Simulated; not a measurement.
**Single-point calculation, with input and output: Ni (part 2 of 2)**

The same run, continued: Ni (Fm-3m, 2 atoms in the cell); DFT, HSE06, PAW, plane waves, scalar-relativistic, spin-polarised (unnamed code); cutoff 420 eV, 3×6×6 k-mesh, Gaussian smearing of 0.1 eV, collinear spins. The structure derives from an entry of the Crystallography Open Database. It belongs to a series of runs on one base structure; here: parallel moments, default search for lower states.

Geometry of the input (Å; fractional positions):
```
0.0000  3.5451  3.5451
1.7726  0.0000  1.7726
1.7726  1.7726  0.0000
Ni 0.0000  0.0000  0.0000
Ni 0.5000  0.0000  -0.0000
```

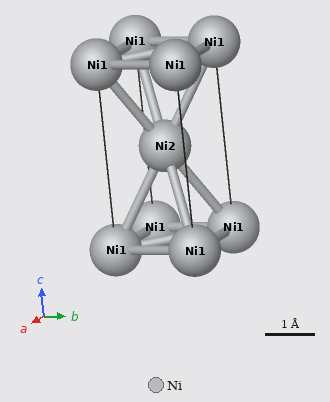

The structure as given in the input (ball-and-stick view of the reduced cell, seen slightly off an axis; atoms are numbered from 1 in the order of the input). An atom can appear more than once, as a periodic image.

The program's output, continued:
```
SCF iter   1: F=—  HF=-11678.742778 eV  |F-HF|=—  |Δ(HF+E_count)|=         —  Δρ=1.34e-1 (↑1.19e-1 ↓1.34e-1)  dr2=3.19e-2  dr2_m=3.25e0  M=1.681 μB ∫|m|=1.918 μB  β_m=0.30  ethr=7.61e-5  ⟨swp⟩=6.8  Hψ=5153  notcnv=0
preconditioner: auto → none  [insulator: Δε(μ)=0.100 eV  Ē_g=11.542 eV  σ=0.100 eV  W_gap=0.51  n_scr=8 (ndim 8)  ℏωp=35.2 eV  f_vac=0.000  D(μ)=3.47/eV (n_scr^D=60)]
SCF iter   2: F=—  HF=-11679.054819 eV  |F-HF|=—  |Δ(HF+E_count)|=   3.12e-1  Δρ=1.19e-1 (↑1.07e-1 ↓1.19e-1)  dr2=2.00e-2  dr2_m=2.61e0  M=1.324 μB ∫|m|=1.660 μB  β_m=0.30  ethr=7.61e-5  ⟨swp⟩=2.6  Hψ=1691  notcnv=0
SCF iter   3: F=—  HF=-11679.276410 eV  |F-HF|=—  |Δ(HF+E_count)|=   2.22e-1  Δρ=9.06e-2 (↑9.06e-2 ↓7.81e-2)  dr2=2.16e-2  dr2_m=1.45e0  M=1.278 μB ∫|m|=1.603 μB  β_m=0.30  ethr=5.54e-5  ⟨swp⟩=3.3  Hψ=1979  notcnv=0
iter 4 solved again at ethr=5.33e-7 eV; its pass at ethr=5.54e-5 eV (dr2=1.92e-4 eV) is discarded
SCF iter   4: F=—  HF=-11679.379325 eV  |F-HF|=—  |Δ(HF+E_count)|=   1.03e-1  Δρ=6.06e-2 (↑6.03e-2 ↓6.06e-2)  dr2=1.94e-4  dr2_m=7.46e-1  M=1.278 μB ∫|m|=1.583 μB  β_m=0.30  ethr=5.33e-7  ⟨swp⟩=3.5  Hψ=3259  notcnv=0
SCF iter   5: F=—  HF=-11679.434896 eV  |F-HF|=—  |Δ(HF+E_count)|=   5.56e-2  Δρ=4.41e-2 (↑4.29e-2 ↓4.41e-2)  dr2=2.42e-4  dr2_m=3.87e-1  M=1.278 μB ∫|m|=1.566 μB  β_m=0.30  ethr=5.33e-7  ⟨swp⟩=3.6  Hψ=2140  notcnv=0
SCF iter   6: F=—  HF=-11679.462428 eV  |F-HF|=—  |Δ(HF+E_count)|=   2.75e-2  Δρ=3.20e-2 (↑3.09e-2 ↓3.20e-2)  dr2=1.89e-4  dr2_m=2.02e-1  M=1.278 μB ∫|m|=1.553 μB  β_m=0.30  ethr=5.33e-7  ⟨swp⟩=3.9  Hψ=2008  notcnv=0
SCF iter   7: F=—  HF=-11679.476366 eV  |F-HF|=—  |Δ(HF+E_count)|=   1.39e-2  Δρ=2.32e-2 (↑2.32e-2 ↓2.23e-2)  dr2=1.16e-4  dr2_m=1.06e-1  M=1.278 μB ∫|m|=1.542 μB  β_m=0.30  ethr=5.24e-7  ⟨swp⟩=3.5  Hψ=1990  notcnv=0
Mixer restart at iter 7: flushing history
spin-set hold released at iteration 7 (site moments contracting): the magnetisation degrees of freedom join the quasi-Newton model from the next iteration; the mixer history was flushed
SCF iter   8: F=—  HF=-11679.483465 eV  |F-HF|=—  |Δ(HF+E_count)|=   7.10e-3  Δρ=1.66e-2 (↑1.66e-2 ↓1.65e-2)  dr2=2.58e-6  dr2_m=5.58e-2  M=1.278 μB ∫|m|=1.534 μB  β_m=0.65  ethr=3.22e-7  ⟨swp⟩=3.5  Hψ=1870  notcnv=0
SCF iter   9: F=—  HF=-11679.491523 eV  |F-HF|=—  |Δ(HF+E_count)|=   8.06e-3  Δρ=2.44e-3 (↑2.44e-3 ↓1.60e-3)  dr2=1.89e-3  dr2_m=5.68e-5  M=1.278 μB ∫|m|=1.507 μB  β_m=0.47  ethr=7.18e-9  ⟨swp⟩=5.1  Hψ=2761  notcnv=0
SCF iter  10: F=—  HF=-11679.491108 eV  |F-HF|=—  |Δ(HF+E_count)|=   4.15e-4  Δρ=7.61e-4 (↑3.26e-4 ↓7.61e-4)  dr2=6.68e-5  dr2_m=3.97e-5  M=1.278 μB ∫|m|=1.507 μB  β_m=0.54  ethr=7.18e-9  ⟨swp⟩=5.1  Hψ=2764  notcnv=0
SCF iter  11: F=—  HF=-11679.491141 eV  |F-HF|=—  |Δ(HF+E_count)|=   3.27e-5  Δρ=3.46e-4 (↑2.12e-4 ↓3.46e-4)  dr2=2.83e-6  dr2_m=1.46e-5  M=1.278 μB ∫|m|=1.504 μB  β_m=0.77  ethr=7.18e-9  ⟨swp⟩=3.7  Hψ=2046  notcnv=0
SCF iter  12: F=—  HF=-11679.491164 eV  |F-HF|=—  |Δ(HF+E_count)|=   2.28e-5  Δρ=3.09e-5 (↑3.09e-5 ↓3.01e-5)  dr2=1.74e-8  dr2_m=1.69e-7  M=1.278 μB ∫|m|=1.501 μB  β_m=0.89  ethr=7.18e-9  ⟨swp⟩=4.0  Hψ=2034  notcnv=0
SCF iter  13: F=—  HF=-11679.491164 eV  |F-HF|=—  |Δ(HF+E_count)|=   2.53e-7  Δρ=4.29e-6 (↑2.61e-6 ↓4.29e-6)  dr2=3.87e-9  dr2_m=8.30e-10  M=1.278 μB ∫|m|=1.501 μB  β_m=0.94  ethr=4.82e-11  ⟨swp⟩=4.3  Hψ=2240  notcnv=0
SCF iter  14: F=-11679.491164 eV  HF=-11679.491164 eV  |F-HF|=9.09e-12  |Δ(HF+E_count)|=  8.62e-10  Δρ=7.66e-7 (↑1.56e-7 ↓7.66e-7)  dr2=3.99e-11  dr2_m=4.09e-11  M=1.278 μB ∫|m|=1.501 μB  ethr=1.07e-11  ⟨swp⟩=3.3  Hψ=1690  notcnv=0
SCF 1 converged in 14 iterations: F = -11679.491164 eV  dr2 = 3.99e-11
  greatest PAW one-centre occupation: 1.001 electrons in one spin orbital (limit 2), on the Ni atom at site 1 (counted from 0), in its partial waves of l = 1
Initial density: handed on by an earlier stage of this run
Starting moments: Σ|m| = 4 μB on 2 of 2 sites; this step starts from the density that it was given
Initial wavefunctions: those handed on with the density
Functional: x = pbe(κ = 0.804, μ = 0.2195149727645171) + 0.25 (exact − pbe) at short range (hse, ω = 0.20786987370883472 Å⁻¹), c = pbe(β = 0.06672455060314922); HSE06 as pw.x's `hse` composes it (authors' and Libxc's form: `xc: wpbeh`)
Exchange kernel: α = 0.2500, screened, ω = 0.2079 Å⁻¹, Wigner–Seitz truncation, v(0) = 1016.6487 eV·Å³, q-mesh 3×6×6, nearest image of the exchange supercell L = 15.04 Å, pair-density grid 24×12×12, without the augmentation charges, whose exchange is taken in its separable form by FFT convolution over the k-point  [...]
Frozen-core exchange: fock
iter 1 solved again at ethr=1.45e-3 eV; its pass at ethr=1.00e-1 eV (dr2=5.23e-1 eV) is discarded
SCF iter   1: F=—  HF=-11675.109604 eV  |F-HF|=—  |Δ(HF+E_count)|=         —  Δρ=4.01e-2 (↑4.01e-2 ↓2.62e-2)  dr2=6.27e-1  dr2_m=2.18e-2  M=1.204 μB ∫|m|=1.661 μB  β_m=0.30  ethr=1.45e-3  ⟨swp⟩=2.0  Hψ=3072  notcnv=0
Mixer restart at iter 1: flushing history
preconditioner: auto → none  [insulator: Δε(μ)=0.140 eV  Ē_g=13.583 eV  σ=0.100 eV  W_gap=0.68  n_scr=8 (ndim 8)  ℏωp=35.2 eV  f_vac=0.000  D(μ)=2.41/eV (n_scr^D=28)]
SCF iter   2: F=—  HF=-11675.034143 eV  |F-HF|=—  |Δ(HF+E_count)|=   7.55e-2  Δρ=2.27e-2 (↑4.00e-3 ↓2.27e-2)  dr2=9.10e-2  dr2_m=3.31e-2  M=1.261 μB ∫|m|=1.755 μB  β_m=0.30  ethr=1.45e-3  ⟨swp⟩=3.0  Hψ=1783  notcnv=0
SCF iter   3: F=—  HF=-11675.024588 eV  |F-HF|=—  |Δ(HF+E_count)|=   9.56e-3  Δρ=1.38e-2 (↑1.38e-2 ↓6.43e-3)  dr2=9.39e-2  dr2_m=1.11e-2  M=1.204 μB ∫|m|=1.748 μB  β_m=0.32  ethr=9.09e-5  ⟨swp⟩=3.2  Hψ=1976  notcnv=0
SCF iter   4: F=—  HF=-11675.022745 eV  |F-HF|=—  |Δ(HF+E_count)|=   1.84e-3  Δρ=8.16e-3 (↑5.75e-3 ↓8.16e-3)  dr2=6.22e-2  dr2_m=8.96e-3  M=1.217 μB ∫|m|=1.772 μB  β_m=0.34  ethr=8.94e-5  ⟨swp⟩=2.6  Hψ=1533  notcnv=0
SCF iter   5: F=—  HF=-11675.024429 eV  |F-HF|=—  |Δ(HF+E_count)|=   1.68e-3  Δρ=4.01e-3 (↑1.85e-3 ↓4.01e-3)  dr2=6.58e-2  dr2_m=1.72e-3  M=1.213 μB ∫|m|=1.792 μB  β_m=0.72  ethr=1.94e-6  ⟨swp⟩=4.0  Hψ=2073  notcnv=0
SCF iter   6: F=—  HF=-11675.194194 eV  |F-HF|=—  |Δ(HF+E_count)|=   1.70e-1  Δρ=9.04e-3 (↑8.58e-3 ↓9.04e-3)  dr2=1.99e-2  dr2_m=1.07e-2  M=1.204 μB ∫|m|=1.912 μB  β_m=0.53  ethr=1.17e-6  ⟨swp⟩=5.0  Hψ=2459  notcnv=0
SCF iter   7: F=—  HF=-11675.197519 eV  |F-HF|=—  |Δ(HF+E_count)|=   3.32e-3  Δρ=3.52e-3 (↑2.17e-3 ↓3.52e-3)  dr2=1.55e-2  dr2_m=1.03e-3  M=1.206 μB ∫|m|=1.934 μB  β_m=0.65  ethr=1.17e-6  ⟨swp⟩=4.0  Hψ=2109  notcnv=0
SCF iter   8: F=—  HF=-11675.197889 eV  |F-HF|=—  |Δ(HF+E_count)|=   3.70e-4  Δρ=4.73e-4 (↑6.95e-5 ↓4.73e-4)  dr2=1.54e-2  dr2_m=1.09e-5  M=1.206 μB ∫|m|=1.947 μB  β_m=0.77  ethr=1.17e-6  ⟨swp⟩=3.1  Hψ=1754  notcnv=0
SCF iter   9: F=—  HF=-11675.253404 eV  |F-HF|=—  |Δ(HF+E_count)|=   5.55e-2  Δρ=6.47e-3 (↑3.02e-3 ↓6.47e-3)  dr2=4.68e-3  dr2_m=4.33e-3  M=1.245 μB ∫|m|=2.006 μB  β_m=0.77  ethr=2.42e-8  ⟨swp⟩=5.2  Hψ=3120  notcnv=0
SCF iter  10: F=—  HF=-11675.254134 eV  |F-HF|=—  |Δ(HF+E_count)|=   7.30e-4  Δρ=6.43e-4 (↑2.85e-4 ↓6.43e-4)  dr2=3.46e-3  dr2_m=3.28e-5  M=1.243 μB ∫|m|=2.019 μB  β_m=0.89  ethr=2.42e-8  ⟨swp⟩=4.7  Hψ=2536  notcnv=0
SCF iter  11: F=—  HF=-11675.263719 eV  |F-HF|=—  |Δ(HF+E_count)|=   9.58e-3  Δρ=4.27e-3 (↑1.13e-3 ↓4.27e-3)  dr2=2.09e-3  dr2_m=1.38e-3  M=1.274 μB ∫|m|=2.044 μB  β_m=0.89  ethr=2.42e-8  ⟨swp⟩=5.1  Hψ=2768  notcnv=0
SCF iter  12: F=—  HF=-11675.263680 eV  |F-HF|=—  |Δ(HF+E_count)|=   3.83e-5  Δρ=1.63e-4 (↑1.06e-4 ↓1.63e-4)  dr2=5.35e-4  dr2_m=2.01e-6  M=1.273 μB ∫|m|=2.048 μB  β_m=0.94  ethr=2.42e-8  ⟨swp⟩=4.8  Hψ=2651  notcnv=0
SCF iter  13: F=-11675.265662 eV  HF=-11675.265695 eV  |F-HF|=3.25e-5  |Δ(HF+E_count)|=   2.01e-3  Δρ=1.18e-3 (↑3.43e-4 ↓1.18e-3)  dr2=1.38e-4  dr2_m=1.15e-4  M=1.277 μB ∫|m|=2.058 μB  ethr=1.53e-8  ⟨swp⟩=4.6  Hψ=2501  notcnv=0
SCF 2 stopped early in 13 iterations: F = -11675.265662 eV  dr2 = 1.38e-4
[... from here on the iterations of each SCF are left out, up to the last one ...]
hybrid outer 1: dexx = +3.818e-1 eV, tail = 2.05e-3 eV
Exchange kernel: α = 0.2500, screened, ω = 0.2079 Å⁻¹, Wigner–Seitz truncation, v(0) = 1016.6487 eV·Å³, q-mesh 3×6×6, nearest image of the exchange supercell L = 15.04 Å, pair-density grid 24×12×12, without the augmentation charges, whose exchange is taken in its separable form by FFT convolution over the k-point  [...]
Frozen-core exchange: fock
preconditioner: auto → none  [insulator: Δε(μ)=0.218 eV  Ē_g=13.476 eV  σ=0.100 eV  W_gap=0.65  n_scr=8 (ndim 8)  ℏωp=35.2 eV  f_vac=0.000  D(μ)=1.38/eV (n_scr^D=16)]
SCF 3 stopped early in 32 iterations: F = -11675.268959 eV  dr2 = 2.60e-5
hybrid outer 2: dexx = +6.461e-3 eV, tail = 3.37e-3 eV, Δε = 1.17e-1 eV (about 7.97e-1 eV left of the loop's levels)
Exchange kernel: α = 0.2500, screened, ω = 0.2079 Å⁻¹, Wigner–Seitz truncation, v(0) = 1016.6487 eV·Å³, q-mesh 3×6×6, nearest image of the exchange supercell L = 15.04 Å, pair-density grid 24×12×12, without the augmentation charges, whose exchange is taken in its separable form by FFT convolution over the k-point  [...]
Frozen-core exchange: fock
preconditioner: auto → none  [insulator: Δε(μ)=0.099 eV  Ē_g=13.515 eV  σ=0.100 eV  W_gap=0.52  n_scr=8 (ndim 8)  ℏωp=35.2 eV  f_vac=0.000  D(μ)=0.99/eV (n_scr^D=2)]
SCF 4 converged in 17 iterations: F = -11675.269106 eV  dr2 = 1.03e-11
  Residual-converged pass: ⟨swp⟩=4.4  Hψ=2379  notcnv=0  max |occ|·‖R‖ = 1.0e-8 eV (tolerance 1.0e-8 eV)  dr2=1.05e-11  dr2_m=6.95e-13  dr2_onsite=2.09e-12  max |Δocc| = 2.8e-13
hybrid outer 3: dexx = +3.916e-4 eV, tail = 1.63e-5 eV, Δε = 3.78e-2 eV (about 6.77e-2 eV left of the loop's levels)
Exchange kernel: α = 0.2500, screened, ω = 0.2079 Å⁻¹, Wigner–Seitz truncation, v(0) = 1016.6487 eV·Å³, q-mesh 3×6×6, nearest image of the exchange supercell L = 15.04 Å, pair-density grid 24×12×12, without the augmentation charges, whose exchange is taken in its separable form by FFT convolution over the k-point  [...]
Frozen-core exchange: fock
preconditioner: auto → none  [metal: Δε(μ)=0.087 eV  Ē_g=13.515 eV  σ=0.100 eV  W_gap=0.46  n_scr=8 (ndim 8)  ℏωp=35.2 eV  f_vac=0.000  D(μ)=1.06/eV (n_scr^D=2)]
SCF 5 converged in 9 iterations: F = -11675.269108 eV  dr2 = 4.58e-13
  Residual-converged pass: ⟨swp⟩=4.2  Hψ=2475  notcnv=0  max |occ|·‖R‖ = 9.4e-9 eV (tolerance 1.0e-8 eV)  dr2=4.43e-13  dr2_m=2.01e-13  dr2_onsite=1.31e-12  max |Δocc| = 1.3e-13
hybrid outer 4: dexx = +5.754e-8 eV, tail = 2.04e-8 eV, Δε = 7.12e-4 eV (about 2.78e-3 eV left of the loop's levels), ΔF = 3.37e-29 eV/Å (tail 1.32e-28)
Exchange kernel: α = 0.2500, screened, ω = 0.2079 Å⁻¹, Wigner–Seitz truncation, v(0) = 1016.6487 eV·Å³, q-mesh 3×6×6, nearest image of the exchange supercell L = 15.04 Å, pair-density grid 24×12×12, without the augmentation charges, whose exchange is taken in its separable form by FFT convolution over the k-point  [...]
Frozen-core exchange: fock
SCF iter   1: F=—  HF=-11675.269108 eV  |F-HF|=—  |Δ(HF+E_count)|=         —  Δρ=3.12e-7 (↑1.59e-7 ↓3.12e-7)  dr2=4.29e-12  dr2_m=1.08e-11  M=1.277 μB ∫|m|=2.072 μB  β_m=0.30  ethr=5.81e-12  ⟨swp⟩=4.7  Hψ=1785  notcnv=0
SCF iter   2: F=-11675.269108 eV  HF=-11675.269108 eV  |F-HF|=1.82e-12  |Δ(HF+E_count)|=  1.09e-11  Δρ=2.15e-7 (↑1.78e-7 ↓2.15e-7)  dr2=1.48e-12  dr2_m=7.29e-12  M=1.277 μB ∫|m|=2.072 μB  ethr=1.00e-12  ⟨swp⟩=2.2  Hψ=1369  notcnv=0
SCF 6 converged in 2 iterations: F = -11675.269108 eV  dr2 = 1.48e-12
  Residual-converged pass: ⟨swp⟩=4.1  Hψ=2404  notcnv=0  max |occ|·‖R‖ = 9.9e-9 eV (tolerance 1.0e-8 eV)  dr2=1.51e-12  dr2_m=7.53e-12  dr2_onsite=4.75e-12  max |Δocc| = 5.3e-13
hybrid outer 5: dexx = +9.074e-12 eV, tail = 1.34e-9 eV, Δε = 1.09e-5 eV (about 3.78e-4 eV left of the loop's levels), ΔF = 6.31e-29 eV/Å (tail 3.97e-29)
at 10 of the mixer's solves, all of them in the SCFs whose states led to this one, it left a direction of its history that read negative out of its fit and stepped the other way along it
the last iteration of the SCF fills more bands at one k-point than at another: 18 at σ=↑ k=6 and 20 at σ=↑ k=0; 15 at σ=↓ k=3 and 20 at σ=↓ k=11 (a band counts as filled where it holds over half of its capacity, the bands of one level by their mean; [...]
this state was not tested for a lower state beside it, because the functional holds exact exchange (a hybrid, or Hartree-Fock), whose exchange loop this test does not read (fock_operator); [...]
hybrid SCF converged: 5 outer / 73 inner (+14 warm-up), last move |dexx| = 9.07e-12 eV, tail = 1.34e-9 eV
Magnetization: 1.2774 μB (18.6387 up, 17.3613 down)
Absolute magnetization: 2.0713 μB (∫|ρ↑−ρ↓|, with the PAW one-centre terms)
Spin contamination: 0.1271 ħ² per cell (⟨S²⟩ above its minimum at these occupations)
Per-site moments (μB) at R_I (Å): [(0.7756100675527636, 1.0340402531185773), (0.7756100675527638, 1.0340402531185773)]
Free energy (F): -11675.269108 eV
Frozen-core exchange: fock
Harris-Foulkes:  -11675.269108 eV  (|F-HF|=1.82e-12)
Internal energy: -11675.263793 eV  (E = F + TS)
E sigma→0 (E₀):  -11675.266451 eV
Entropy (-TS):   -0.005314 eV (-2.657 meV/atom)
Fermi energy:    17.531484 eV
--- Per-component energies (eV) ---
  E_band       = -695.212445
  E_kinetic    = 566.991108
  E_local      = -6979.753136  (includes V_loc(G=0)·N_el)
  E_nonlocal   = 1284.820970
  E_hartree    = 2923.354213
  E_xc         = -135.944141
  E_vxc        = -173.476032  (∫ρ·V_xc dr)
  E_exx        = -191.124449  (= α·E_x^exact, valence–valence)
  E_paw        = -3109.325438  (= ΣΔE_a)
  E_vpaw       = -858.255697  (= ΣTr[D̂ρ^β])
  E_aug_tail   = 0.000806  (compensation charges beyond the density's cutoff)
  E_ewald      = -6033.851190
  E_core_change = -0.432539  (= ΣΔE_core)
  E_smearing   = -0.005314  (= −TS)
  E_closure    = 0.000000  (closes the sum)
  Σ components = -11675.269108   (vs F -11675.269108, Δ=0.00e0)
--- Forces (eV/Å), atoms counted from 1 ---
  atom   1  Ni     0.00000000    -0.00000000     0.00000000
  atom   2  Ni     0.00000000    -0.00000000    -0.00000000
  max |Σ_I F_I| component: 1.22e-28 eV/Å
--- Stress (GPa, compression-positive) ---
       -8.972466      -0.063651      -0.063651
       -0.063651      -8.972466       0.063651
       -0.063651       0.063651      -8.972466
  P = ⅓ Tr σ = -8.9725 GPa (-89.725 kbar)
--- Band table (eV; the first three rows and the last of 32) ---
  k-point 0 ↑: bands = ["-92.4508", "-92.4171", "-51.3574", "-51.2099", "-51.2099", "-51.1698", "-51.1698", "-51.1266", "7.7107", "11.0440", "13.0941", "13.0941", "13.1495", "13.2160", "13.2160", "14.4835", "14.4835", "15.1778", "15.1778", "17.3585", "23.5566"]
  k-point 1 ↑: bands = ["-92.4425", "-92.4143", "-51.3362", "-51.2418", "-51.2241", "-51.2229", "-51.1795", "-51.1390", "8.8715", "11.5424", "12.9315", "12.9349", "13.2975", "13.3434", "13.5738", "13.6550", "14.4465", "14.4513", "15.1859", "19.0332", "24.8742"]
  k-point 2 ↑: bands = ["-92.4255", "-92.4088", "-51.3472", "-51.3378", "-51.2522", "-51.2491", "-51.1997", "-51.1604", "10.8375", "11.5668", "11.8202", "13.3358", "13.3602", "14.1047", "14.1232", "14.6427", "14.8168", "14.8445", "15.2073", "20.0989", "28.7472"]
  k-point 15 ↓: bands = ["-91.0023", "-90.9957", "-49.8363", "-49.8280", "-49.7668", "-49.7350", "-49.7033", "-49.6861", "12.3377", "12.8337", "13.9329", "14.1736", "14.4186", "14.8499", "15.1719", "15.3507", "17.5815", "18.1824", "19.4656", "23.0486", "25.1590"]
  guard bands above this table: 3 of the run's 24 bands. The solve was not asked for them (output.publish_guard_bands: true or output.eigenvalues: true publishes all)
```

Key numbers:

| quantity | value |
| --- | --- |
| outcome | converged |
| space group (tolerance 0.01 Å) | Fm-3m (225) |
| electrons treated | 36 |
| free energy | −11675.2691 eV |
| Fermi energy | 17.531 eV |
| net moment of the cell | 1.28 μB |
| integrated absolute moment | 2.07 μB |
| pressure | −8.97 GPa |
| largest force (length of the vector) | under 0.001 eV/Å |
| hardware | 4 threads of Intel Xeon @ 2.50GHz (Skylake/Cascade Lake), 189 GiB of memory available, shared host |
| wall time | 42 s (CPU time 2.3 min) |
| peak memory | 0.61 GiB |

Notes:

Warnings of the run: the state was not tested for a lower one; the exchange loop's threshold is looser than advised for the stress; the SCF threshold is looser than advised for the printed stress. The k-point mesh is coarse for a cell of this size, so the results may not be converged.
